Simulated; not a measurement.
# How many bands does the GW gap of Al2ZnO4 (Gahnite) need?

Wanted: a G0W0 gap for Al2ZnO4 (Gahnite) that is converged in bands and cutoff, or an estimate of the limit.

Program: an electronic-structure code. Level of theory: G0W0 on LDA, plane waves, PAW; PAW set soft_1. Results are calculated unless marked as measured.

## (1) Starting point

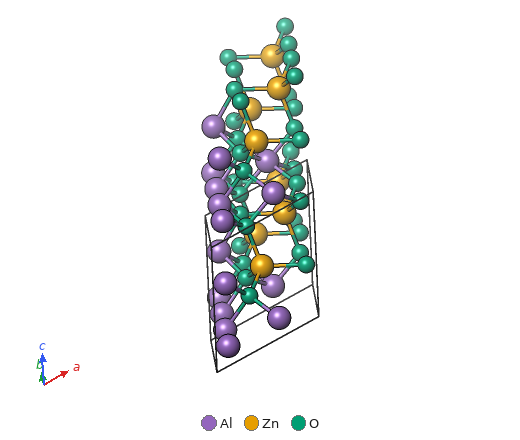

The cell as given, slightly off an axis (aluminium purple, zinc orange, oxygen teal). 1×2×2 cells are drawn. Bonds to atoms that aren't drawn are left out.

The cell and positions come from the Crystallography Open Database and are kept as given unless a step says otherwise.

## (2) 119 empty bands, screening to 54 eV

Now the one-shot GW correction: screening in the RPA, then the self-energy of the levels asked for. This step takes PAW set soft_1 files.

File input.yaml:

```yaml
crystal:
  lattice:
    - [0.0, 4.0427, 4.0427]
    - [4.0427, 0.0, 4.0427]
    - [4.0427, 4.0427, 0.0]
  atoms:
    - { symbol: Al, position: [0.125, 0.125, 0.125] }
    - { symbol: Al, position: [0.625, 0.125, 0.125] }
    - { symbol: Al, position: [0.125, 0.125, 0.625] }
    - { symbol: Al, position: [0.125, 0.625, 0.125] }
    - { symbol: Zn, position: [0.75, 0.75, 0.75] }
    - { symbol: Zn, position: [0.5, 0.5, 0.5] }
    - { symbol: O, position: [0.8894, 0.8894, 0.8894] }
    - { symbol: O, position: [0.9182, 0.3606, 0.3606] }
    - { symbol: O, position: [0.8894, 0.8894, 0.3318] }
    - { symbol: O, position: [0.3606, 0.9182, 0.3606] }
    - { symbol: O, position: [0.3318, 0.8894, 0.8894] }
    - { symbol: O, position: [0.3606, 0.3606, 0.3606] }
    - { symbol: O, position: [0.8894, 0.3318, 0.8894] }
    - { symbol: O, position: [0.3606, 0.3606, 0.9182] }
kpoints:
  mp_grid: { grid: [4, 4, 4] }
hamiltonian:
  xc: lda
  pseudopotentials: { kind: paw, paw: { folder: soft_1 }, xc_functional: pbe }
scf:
  occupations: { method: fixed }
gw:
  n_empty_bands: 119
  ecut_chi: 54
  qp_bands: [v4, c4]
  qp_kpoints: band_edges
  screening: { model: contour_deformation }
```

Run with:

```bash
> dft run input.yaml --threads 3 --pin off --max-ram 92160MiB --backend cuda --events-out ev --progress --plain --runs-dir out --devices 1 --max-vram 13GiB
```

Numbers of over 12 decimals in the logs are rounded to 6 here.

The program printed:

```text
GPUs: using 1 of 1 available (devices: 1).
Engine: dft, x86_64-unknown-linux-gnu
Pseudopotentials: kind: paw
Pseudopotential: Al, paw, valence charge 3, recommended cutoff 420 eV (normal), soft_1/Al.paw
Pseudopotential: Zn, paw, valence charge 12, recommended cutoff 420 eV (normal), soft_1/Zn.paw
Pseudopotential: O, paw, valence charge 6, recommended cutoff 420 eV (normal), soft_1/O.paw
Functional definition: SPW92
  exchange = slater_x
  correlation = pw_c
device memory: the entry about to start is reckoned to put 2.9 GiB on a device that reports 35.2 GiB free (of which the cap on the GPU budget leaves the run 13.0 GiB)
GPU FFT provider: cuFFT
GPU libraries: cuBLAS 13.8.2, cuFFT 12.4.0, cuSOLVER 12.3.4
Crystal: 14 atoms, lattice volume = 132.143 Å³
Basis set: ecut = 420 eV, 2637 PW (Γ)
Bands: 56, of which v1, the nominal top of the filled ones, is band 42 counted from 1 (41 counted from 0)
Symmetry: 48 space group operations
Space group: Fd-3m (ITA 227), of the structure as read, at distance tolerance 5.1e-5 Å
k-points: 8 of 64
Non-local potential: Al, projectors of the file, l = 0: 2, l = 1: 2, l = 2: 1
Non-local potential: Zn, projectors of the file, l = 0: 2, l = 1: 2, l = 2: 3, l = 3: 1
Non-local potential: O, projectors of the file, l = 0: 2, l = 1: 2, l = 2: 1
PAW form: soft (Blöchl's): semilocal exchange-correlation on the pseudo side does not see the compensation charge
PAW frozen core: Al, regenerated for the run's functional, and the local potential with it (the file was generated under x = pbe(κ = 0.804, μ = 0.219515), c = pbe(β = 0.066725))
PAW frozen core: Zn, regenerated for the run's functional, and the local potential with it (the file was generated under x = pbe(κ = 0.804, μ = 0.219515), c = pbe(β = 0.066725))
PAW frozen core: O, regenerated for the run's functional, and the local potential with it (the file was generated under x = pbe(κ = 0.804, μ = 0.219515), c = pbe(β = 0.066725))
PAW one-centre angular grid: Al, 110 points (default); XC on 64 Gauss nodes
PAW one-centre angular grid: Zn, 590 points (default); XC on 64 Gauss nodes
PAW one-centre angular grid: O, 110 points (default); XC on 64 Gauss nodes
Initial density: superposition of atomic densities (chi_scale 0.1, normalization cell, long waves kept (reshape's long-wave potential 0.23 eV rms))
Initial wavefunctions: pseudopotential atomic-orbital guess
GPU buffer pool allocated for 64000 grid points (all kernels)
GPU transforms: local potential and band sums: pruned to the plane-wave sphere, on 40×40×40
Functional: x = slater, c = lda
SCF iter   1: F=—  HF=-13009.701647 eV  |F-HF|=—  |Δ(HF+E_count)|=         —  Δρ=1.23e-1  dr2=1.42e1  ethr=3.10e-3  ⟨swp⟩=4.9  Hψ=1559  notcnv=0  defer=91
preconditioner: auto → Resta (q_TF=auto, 2.530 Å⁻¹)  ε∞=4.0  [insulator: Δε(μ)=4.737 eV  Ē_g=17.115 eV  n_scr=26 (ndim 8)  ℏωp=29.6 eV  f_vac=0.000  ε∞_Penn≈4.0]
SCF iter   2: F=—  HF=-13005.314949 eV  |F-HF|=—  |Δ(HF+E_count)|=    4.39e0  Δρ=3.48e-2  dr2=1.15e0  ethr=3.10e-3  ⟨swp⟩=3.0  Hψ=921  notcnv=0  defer=93
SCF iter   3: F=—  HF=-13004.721428 eV  |F-HF|=—  |Δ(HF+E_count)|=   5.94e-1  Δρ=1.99e-2  dr2=4.16e-1  ethr=1.37e-3  ⟨swp⟩=2.0  Hψ=801  notcnv=0  defer=96
SCF iter   4: F=—  HF=-13004.654110 eV  |F-HF|=—  |Δ(HF+E_count)|=   6.73e-2  Δρ=1.04e-2  dr2=6.40e-2  ethr=4.95e-4  ⟨swp⟩=3.0  Hψ=798  notcnv=0  defer=96
SCF iter   5: F=—  HF=-13004.663686 eV  |F-HF|=—  |Δ(HF+E_count)|=   9.58e-3  Δρ=3.85e-3  dr2=8.93e-3  ethr=7.62e-5  ⟨swp⟩=2.8  Hψ=710  notcnv=0  defer=96
SCF iter   6: F=—  HF=-13004.661052 eV  |F-HF|=—  |Δ(HF+E_count)|=   2.63e-3  Δρ=8.97e-4  dr2=4.84e-4  ethr=1.06e-5  ⟨swp⟩=3.0  Hψ=700  notcnv=0  defer=96
SCF iter   7: F=—  HF=-13004.661173 eV  |F-HF|=—  |Δ(HF+E_count)|=   1.21e-4  Δρ=1.08e-4  dr2=9.90e-6  ethr=5.77e-7  ⟨swp⟩=2.0  Hψ=671  notcnv=0  defer=91
SCF iter   8: F=—  HF=-13004.661173 eV  |F-HF|=—  |Δ(HF+E_count)|=   2.01e-7  Δρ=1.66e-5  dr2=3.22e-7  ethr=1.18e-8  ⟨swp⟩=2.0  Hψ=701  notcnv=0  defer=72
SCF iter   9: F=-13004.661173 eV  HF=-13004.661173 eV  |F-HF|=7.25e-9  |Δ(HF+E_count)|=   1.59e-8  Δρ=3.76e-6  dr2=1.59e-8  ethr=1.19e-10  ⟨swp⟩=14.1  Hψ=2133  notcnv=0
SCF 1 converged in 9 iterations: F = -13004.661173 eV  dr2 = 1.59e-8
  greatest PAW one-centre occupation: 0.988 electrons in one spin orbital (limit 2), on the Zn atom at site 5 (counted from 0), in its partial waves of l = 2
device memory: the entry about to start is reckoned to put 3.7 GiB on a device that reports 34.0 GiB free (of which the cap on the GPU budget leaves the run 13.0 GiB)
NSCF: frozen V_eff on 8 k-points
the band table was solved once the SCF had ended and its energy, with any forces and stress, was formed, with the checks that follow a solve (1792 applications of the Hamiltonian). They found nothing against the state; the energy, forces and stress were not computed again (output.eigenvalues in the input reference)
device memory: the entry about to start is reckoned to put 3.9 GiB on a device that reports 34.1 GiB free (of which the cap on the GPU budget leaves the run 13.0 GiB)
NSCF: frozen V_eff on 8 k-points
G₀W₀ screening: q 1/8
[... further progress lines ...]
device memory: the entry about to start is reckoned to put 0.8 GiB on a device that reports 33.2 GiB free (of which the cap on the GPU budget leaves the run 13.0 GiB)
NSCF: frozen V_eff on 1 k-points
SCF converged after 9 iterations
Free energy (F): -13004.661173 eV
Harris-Foulkes:  -13004.661173 eV  (|F-HF|=7.25e-9)
Internal energy: -13004.661173 eV  (E = F + TS)
E sigma→0 (E₀):  -13004.661173 eV
Fermi energy:    7.098481 eV
--- Per-component energies (eV) ---
  E_band       = 109.495656
  E_kinetic    = 1763.100996
  E_local      = -6581.683154  (includes V_loc(G=0)·N_el)
  E_nonlocal   = 2128.806875
  E_hartree    = 2492.608061
  E_xc         = -878.194279
  E_vxc        = -958.478294  (∫ρ·V_xc dr)
  E_paw        = -6653.971586  (= ΣΔE_a)
  E_vpaw       = -1227.463519  (= ΣTr[D̂ρ^β])
  E_aug_tail   = 0.006221  (compensation charges beyond the density's cutoff)
  E_ewald      = -5279.446833
  E_core_change = 4.112525  (= ΣΔE_core)
  E_smearing   = -0.000000  (= −TS)
  E_closure    = -0.000000  (closes the sum)
  Σ components = -13004.661173   (vs F -13004.661173, Δ=0.00e0)
--- Band table (eV; the first three rows and the last of 8) ---
  k-point 0: bands = [... 38 lower, 6.5782, 7.0985, 7.0985, 7.0985, 11.1159, 14.2554, 14.7737, 14.7737, ... 10 higher]
  k-point 1: bands = [... 38 lower, 6.5675, 6.5675, 7.0134, 7.0134, 12.0256, 14.0475, 15.2166, 15.2270, ... 10 higher]
  k-point 2: bands = [... 38 lower, 6.6884, 6.6884, 6.8003, 6.8003, 13.2348, 13.4334, 15.3817, 15.8160, ... 10 higher]
  k-point 7: bands = [... 38 lower, 6.4121, 6.4121, 6.4858, 6.4858, 13.9891, 13.9891, 15.5665, 15.5665, ... 10 higher]
--- G₀W₀: contour deformation, 5 samples at zero and on the imaginary axis and 3 off it, 64 q-points, 119 empty bands' worth ---
  eigenvalues of the whole cell's RPA ε∞ on this k-mesh (on a slab, of 1 + 4πα/V) = 3.4099, 3.4099, 3.4099; static W/v taken at q = 0 is 0.293260
  bands read: the sum over 161 bands ends inside a degenerate multiplet in 5 slots, whose members it reads at an even weight; the widest, k=0: bands 160 to 162 (counted from 1) at 2/3 each
  gw.qp_kpoints: band_edges: 8 of 8 stored k-points solved, in 1 pass; an edge of the gap read off the rows below is read off those points alone
    ik  band        ε_KS         Σx   Σc(E_QP)       V_xc       Z   E_QP_lin       E_QP  E_QP is
     0    39      6.5782   -31.0666     4.9866   -24.9454  0.8005     5.4309     5.4435  root
     0    40      7.0985   -30.8567     4.8997   -24.9836  0.8024     6.1164     6.1250  root
     0    41      7.0985   -30.8567     4.8997   -24.9836  0.8024     6.1164     6.1250  root
     0    42      7.0985   -30.8567     4.8997   -24.9836  0.8024     6.1164     6.1250  root
     0    43     11.1159   -11.1001    -3.5652   -16.2256  0.8465    12.6913    12.6762  root
     0    44     14.2554   -10.0528    -4.2734   -16.5926  0.8428    16.5649    16.5217  root
     0    45     14.7737    -8.3429    -3.9257   -13.8506  0.8489    16.3750    16.3557  root
     0    46     14.7737    -8.3429    -3.9257   -13.8506  0.8489    16.3750    16.3557  root
     1    39      6.5675   -31.2214     5.0322   -25.0442  0.7999     5.4096     5.4225  root
     1    40      6.5675   -31.2214     5.0322   -25.0442  0.7999     5.4096     5.4225  root
     1    41      7.0134   -30.5873     4.9092   -24.7159  0.8017     6.0427     6.0512  root
     1    42      7.0134   -30.5873     4.9092   -24.7159  0.8017     6.0427     6.0512  root
     1    43     12.0256   -11.7458    -3.4589   -16.9170  0.8401    13.7574    13.7378  root
     1    44     14.0475   -10.1733    -3.9737   -16.1141  0.8405    16.0459    16.0144  root
     1    45     15.2166    -8.6285    -4.1659   -14.7819  0.8425    17.2377    17.2041  root
     1    46     15.2270    -8.5302    -3.9724   -14.1367  0.8441    16.8832    16.8610  root
     2    39      6.6884   -31.3215     5.0693   -25.1341  0.7997     5.5580     5.5702  root
     2    40      6.6884   -31.3215     5.0693   -25.1341  0.7997     5.5580     5.5702  root
     2    41      6.8003   -29.8512     4.8754   -24.0342  0.8009     5.8503     5.8586  root
     2    42      6.8003   -29.8512     4.8754   -24.0342  0.8009     5.8503     5.8586  root
     2    43     13.2348   -11.6004    -3.6563   -17.2094  0.8332    15.2179    15.1875  root
     2    44     13.4334   -10.4006    -3.8696   -16.1169  0.8406    15.3066    15.2801  root
     2    45     15.3817    -9.3480    -4.1508   -15.5572  0.8386    17.4781    17.4400  root
     2    46     15.8160    -8.7340    -4.0534   -14.4574  0.8370    17.5125    17.4860  root
[...]
7    39      6.4121   -29.5446     4.9388   -23.6195  0.7985     5.4162     5.4258  root
     7    40      6.4121   -29.5446     4.9388   -23.6195  0.7985     5.4162     5.4258  root
     7    41      6.4858   -31.2507     5.1086   -24.9781  0.7987     5.3082     5.3218  root
     7    42      6.4858   -31.2507     5.1086   -24.9781  0.7987     5.3082     5.3218  root
     7    43     13.9891   -11.5097    -3.8018   -17.3824  0.8296    16.0980    16.0599  root
     7    44     13.9891   -11.5097    -3.8018   -17.3824  0.8296    16.0980    16.0599  root
     7    45     15.5665   -10.3309    -4.0208   -16.2053  0.8311    17.4550    17.4200  root
     7    46     15.5665   -10.3309    -4.0208   -16.2053  0.8311    17.4550    17.4200  root
```

Elapsed: 15 s, on 1 × NVIDIA H100 80GB HBM3 (shared by 6 runs) with 3 threads of AMD EPYC 7R13 (Zen 3), shared host; peak memory 1.1 GiB; 23 s of CPU time.

This step gave:

* bands summed: 161
* RPA ε∞ on this mesh (eigenvalues): 3.410, 3.410, 3.410
* plane waves in the screening matrix: 113
* q-points in the mesh: 64
* G0W0 gap on the mesh: 6.551 eV
* k of the valence top: 0, 0, 0
* k of the conduction bottom: 0, 0, 0
* starting gap on the mesh: 4.017 eV
* Z at the valence top: 0.8024
* Z at the conduction bottom: 0.8465
* least direct G0W0 gap on the computed points: 6.551 eV

The gap on the mesh goes from 4.02 eV to 6.55 eV, a correction of +2.53 eV. Between the two edge states, bare exchange in place of the xc potential would open the gap by 11.00 eV, and correlation takes back 8.46 eV.

## (3) 336 empty bands, screening to 108 eV

Another rung: the empty bands reach about as high as the screening cutoff, so the two stay in balance.

input.yaml, as its differences from that of step 2:

```diff
@@ -28,4 +28,4 @@
 gw:
-  n_empty_bands: 119
-  ecut_chi: 54
+  n_empty_bands: 336
+  ecut_chi: 108
   qp_bands: [v4, c4]
```

The program printed:

```text
GPUs: using 1 of 1 available (devices: 1).
[...]
GPU FFT provider: cuFFT
GPU libraries: cuBLAS 13.8.2, cuFFT 12.4.0, cuSOLVER 12.3.4
Crystal: 14 atoms, lattice volume = 132.143 Å³
Basis set: ecut = 420 eV, 2637 PW (Γ)
Bands: 56, of which v1, the nominal top of the filled ones, is band 42 counted from 1 (41 counted from 0)
Symmetry: 48 space group operations
[...]
k-points: 8 of 64
[...]
GPU buffer pool allocated for 64000 grid points (all kernels)
[...]
SCF iter   1: F=—  HF=-13009.701647 eV  |F-HF|=—  |Δ(HF+E_count)|=         —  Δρ=1.23e-1  dr2=1.42e1  ethr=3.10e-3  ⟨swp⟩=4.9  Hψ=1559  notcnv=0  defer=91
[...]
SCF iter   9: F=-13004.661173 eV  HF=-13004.661173 eV  |F-HF|=7.25e-9  |Δ(HF+E_count)|=   1.59e-8  Δρ=3.76e-6  dr2=1.59e-8  ethr=1.19e-10  ⟨swp⟩=14.1  Hψ=2133  notcnv=0
SCF 1 converged in 9 iterations: F = -13004.661173 eV  dr2 = 1.59e-8
[...]
NSCF: frozen V_eff on 8 k-points
[...]
G₀W₀ screening: q 1/8
[... further progress lines ...]
[...]
SCF converged after 9 iterations
Free energy (F): -13004.661173 eV
[...]
Internal energy: -13004.661173 eV  (E = F + TS)
E sigma→0 (E₀):  -13004.661173 eV
Fermi energy:    7.098481 eV
[...]
--- Band table (eV; the first three rows and the last of 8) ---
  k-point 0: bands = [... 38 lower, 6.5782, 7.0985, 7.0985, 7.0985, 11.1159, 14.2554, 14.7737, 14.7737, ... 10 higher]
  k-point 1: bands = [... 38 lower, 6.5675, 6.5675, 7.0134, 7.0134, 12.0256, 14.0475, 15.2166, 15.2270, ... 10 higher]
  k-point 2: bands = [... 38 lower, 6.6884, 6.6884, 6.8003, 6.8003, 13.2348, 13.4334, 15.3817, 15.8160, ... 10 higher]
  k-point 7: bands = [... 38 lower, 6.4121, 6.4121, 6.4858, 6.4858, 13.9891, 13.9891, 15.5665, 15.5665, ... 10 higher]
[...]
0    39      6.5782   -31.0666     4.9372   -24.9454  0.7925     5.3808     5.3941  root
     0    40      7.0985   -30.8567     4.8031   -24.9836  0.7941     6.0183     6.0284  root
     0    41      7.0985   -30.8567     4.8031   -24.9836  0.7941     6.0183     6.0284  root
     0    42      7.0985   -30.8567     4.8031   -24.9836  0.7941     6.0183     6.0284  root
     0    43     11.1159   -11.1001    -3.7297   -16.2256  0.8408    12.5228    12.5117  root
     0    44     14.2554   -10.0528    -4.6605   -16.5926  0.8393    16.1619    16.1346  root
     0    45     14.7737    -8.3429    -4.1299   -13.8506  0.8471    16.1654    16.1515  root
     0    46     14.7737    -8.3429    -4.1299   -13.8506  0.8471    16.1654    16.1515  root
[...]
7    43     13.9891   -11.5097    -4.1189   -17.3824  0.8238    15.7680    15.7428  root
     7    44     13.9891   -11.5097    -4.1189   -17.3824  0.8238    15.7680    15.7428  root
     7    45     15.5665   -10.3309    -4.2661   -16.2053  0.8265    17.1988    17.1747  root
     7    46     15.5665   -10.3309    -4.2661   -16.2053  0.8265    17.1988    17.1747  root
```

Run time: 21 s. Hardware: 1 × NVIDIA H100 80GB HBM3 (shared by 6 runs) with 3 threads; peak memory 1.5 GiB; 32 s of CPU time.

Numbers from this step:

```
bands summed                                 : 378
RPA ε∞ on this mesh (eigenvalues)            : 3.387, 3.387, 3.387
plane waves in the screening matrix          : 331
q-points in the mesh                         : 64
G0W0 gap on the mesh                         : 6.483 eV
k of the valence top                         : 0, 0, 0
k of the conduction bottom                   : 0, 0, 0
starting gap on the mesh                     : 4.017 eV
Z at the valence top                         : 0.7941
Z at the conduction bottom                   : 0.8408
least direct G0W0 gap on the computed points : 6.483 eV
```

Against the run with 4×4×4 mesh, 119 empty bands, screening to 54 eV, PAW set soft_1 files, the gap moves by −0.07 eV.

## (4) 724 empty bands, screening to 180 eV

input.yaml, as its differences from that of step 3:

```diff
@@ -28,4 +28,4 @@
 gw:
-  n_empty_bands: 336
-  ecut_chi: 108
+  n_empty_bands: 724
+  ecut_chi: 180.0
   qp_bands: [v4, c4]
```

The program printed:

```text
GPUs: using 1 of 1 available (devices: 1).
[...]
GPU FFT provider: cuFFT
GPU libraries: cuBLAS 13.8.2, cuFFT 12.4.0, cuSOLVER 12.3.4
Crystal: 14 atoms, lattice volume = 132.143 Å³
Basis set: ecut = 420 eV, 2637 PW (Γ)
Bands: 56, of which v1, the nominal top of the filled ones, is band 42 counted from 1 (41 counted from 0)
Symmetry: 48 space group operations
[...]
k-points: 8 of 64
[...]
0    46     14.7737    -8.3429    -4.2070   -13.8506  0.8466    16.0865    16.0744  root
[...]
7    43     13.9891   -11.5097    -4.2929   -17.3824  0.8218    15.5884    15.5688  root
     7    44     13.9891   -11.5097    -4.2929   -17.3824  0.8218    15.5884    15.5688  root
     7    45     15.5665   -10.3309    -4.4088   -16.2053  0.8247    17.0514    17.0320  root
     7    46     15.5665   -10.3309    -4.4088   -16.2053  0.8247    17.0514    17.0320  root
[key lines of the parts left out:]
SCF converged after 9 iterations
Free energy (F): -13004.661173 eV
Fermi energy:    7.098481 eV
```

Elapsed: 36 s, on 1 × NVIDIA H100 80GB HBM3 (shared by 6 runs) with 3 threads; peak memory 2.4 GiB; 58 s of CPU time.

This step gave:

```yaml
bands_summed: 766
rpa_eps_infinity_on_this_mesh_eigenvalues: 3.363, 3.363, 3.363
plane_waves_in_the_screening_matrix: 725
g0w0_gap_on_the_mesh: 6.590 eV
k_of_the_valence_top: 0, 0, 0
k_of_the_conduction_bottom: 0, 0, 0
starting_gap_on_the_mesh: 4.017 eV
least_direct_g0w0_gap_on_the_computed_points: 6.590 eV
```

Against the run with 4×4×4 mesh, 336 empty bands, screening to 108 eV, PAW set soft_1 files, the gap moves by +0.11 eV.

## (5) Changing the k mesh: 2×2×2 mesh, 336 empty bands, screening to 108 eV, PAW set soft_1 files

A second mesh at equal bands and cutoff isolates the sampling error. Bands and cutoff differ from the step before, so it is read against an earlier run that matches them.

input.yaml, as its differences from that of step 4:

```diff
@@ -21,3 +21,3 @@
 kpoints:
-  mp_grid: { grid: [4, 4, 4] }
+  mp_grid: { grid: [2, 2, 2] }
 hamiltonian:
@@ -28,4 +28,4 @@
 gw:
-  n_empty_bands: 724
-  ecut_chi: 180.0
+  n_empty_bands: 336
+  ecut_chi: 108
   qp_bands: [v4, c4]
```

The program printed:

```text
GPUs: using 1 of 1 available (devices: 1).
[...]
GPU FFT provider: cuFFT
GPU libraries: cuBLAS 13.8.2, cuFFT 12.4.0, cuSOLVER 12.3.4
Crystal: 14 atoms, lattice volume = 132.143 Å³
Basis set: ecut = 420 eV, 2637 PW (Γ)
Bands: 56, of which v1, the nominal top of the filled ones, is band 42 counted from 1 (41 counted from 0)
Symmetry: 48 space group operations
[...]
k-points: 3 of 8
[...]
0    46     14.7724    -8.2642    -4.2581   -13.8481  0.8394    16.1150    16.0982  root
[...]
2    43     13.9040   -11.4611    -4.1646   -17.3092  0.8190    15.6161    15.5875  root
     2    44     13.9040   -11.4611    -4.1646   -17.3092  0.8190    15.6161    15.5875  root
     2    45     15.9340    -9.6199    -4.3243   -15.4432  0.8223    17.4578    17.4329  root
     2    46     15.9340    -9.6199    -4.3243   -15.4432  0.8223    17.4578    17.4329  root
[key lines of the parts left out:]
SCF converged after 9 iterations
Free energy (F): -13004.513342 eV
Fermi energy:    7.113658 eV
```

Elapsed: 12 s, on 1 × NVIDIA H100 80GB HBM3 (shared by 6 runs) with 3 threads; peak memory 1.2 GiB.

This step gave:

| Quantity | Value |
| --- | --- |
| bands summed | 378 |
| RPA ε∞ on this mesh (eigenvalues) | 3.718, 3.718, 3.718 |
| plane waves in the screening matrix | 331 |
| G0W0 gap on the mesh | 6.453 eV |
| k of the valence top | 0, 0, 0 |
| k of the conduction bottom | 0, 0, 0 |
| starting gap on the mesh | 4.007 eV |
| least direct G0W0 gap on the computed points | 6.453 eV |

Against the run with 4×4×4 mesh, 336 empty bands, screening to 108 eV, PAW set soft_1 files, the gap moves by −0.03 eV.

[end of part 1 of 2]

[Paths, hosts, dates, memory and timing lines, banners, echoed tables and standing remarks are left out of the program output.]

[Logs are printed without paths, hosts, clocks, repeated set-up lines and the standing remarks that a program may print on its own settings, such as how far it seeks lower states.]

[Runs of the session that timed out or met a known fault of the program may be left out.]

[Cells called generated may have been cut or substituted from an entry of the Crystallography Open Database or the Materials Project.]

[Hosts, paths, dates, database ids (printed as entryN), source tags and the programs' standing remarks are cut or masked in the printed files.]
